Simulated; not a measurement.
# Relaxation around Sc on the Si site in Si₃N₄

Sc on the Si site in Si₃N₄, a crystal with space group P6₃/m: charge state −2, in a supercell of 126 atoms whose total spin moment was set to 1 μB. The atoms were relaxed with PBEsol.

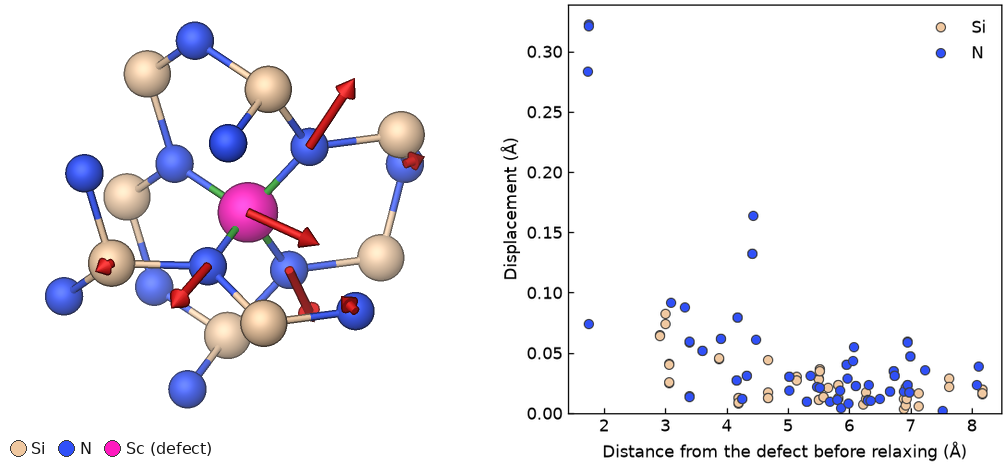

Left: the surroundings of the defect before relaxing, with arrows 5 times as long as the displacements. Right: how far each other atom moves.

The nearest neighbours of the Sc atom are four N. Their distance from it grows from 1.74 to 2.01 Å on average. They don't all do so alike: afterwards they lie between 1.97 and 2.10 Å away. Sc itself leaves the site's centre by 0.30 Å. The largest displacement of another atom is 0.32 Å; beyond 4.4 Å, half the shortest distance between a defect and its periodic image, no atom moves by more than 0.17 Å.

Cost of the run (relaxation of atoms, PBEsol, spin-polarised, ScSi53N72, 126 atoms, charge -2, k-mesh 1×1×1, cutoff 420 eV): 4.7 min of wall time on 8 threads of Arm Neoverse V2, shared host.
